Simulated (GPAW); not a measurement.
# The S K absorption edge of NaTiS₂: what the core hole does

NaTiS₂ (space group P3̄m1, No. 164), a = 3.557 Å and c = 6.721 Å. Nearest to the absorbing atom are three Ti at 2.50 Å and three Na at 2.83 Å. The S K edge was computed with LDA in GPAW, from dipole transitions into the empty bands. The lines are broadened by a Gaussian of 0.9 eV full width that widens to 3.5 eV at 25 eV.

Both curves are for the same site and scaled to the same mean over the first 20 eV, so a change of the whole doesn't show. Each counts energy from its own Fermi level.

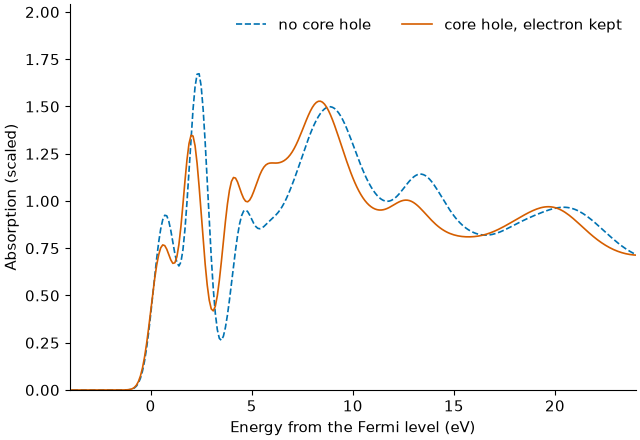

Point by point the curves differ by up to 41 % of the greatest height. A strong maximum moves from 2.4 to 2.0 eV and shrinks to 80 % of its height. With holes 6.7 Å apart the shape may not be converged with the size of the cell. The run says nothing on whether this crystal structure is the stable one.

Run times and hardware (GPAW, LDA, NaTiS2, cutoff 500 eV), all on 4 MPI ranks of Arm Neoverse V2, shared host:

| run | atoms | k-mesh | spectrum's k-mesh | empty bands | core hole | wall time |
| --- | --- | --- | --- | --- | --- | --- |
| SCF | 4 | 8×8×4 | – | – | – | 21 s |
| core-level spectrum | 4 | 11×11×5 | 10×10×5 | 52 | – | 2.1 min |
| core-level spectrum | 16 | 4×4×4 | 5×5×5 | 198 | XCH | 20 min |
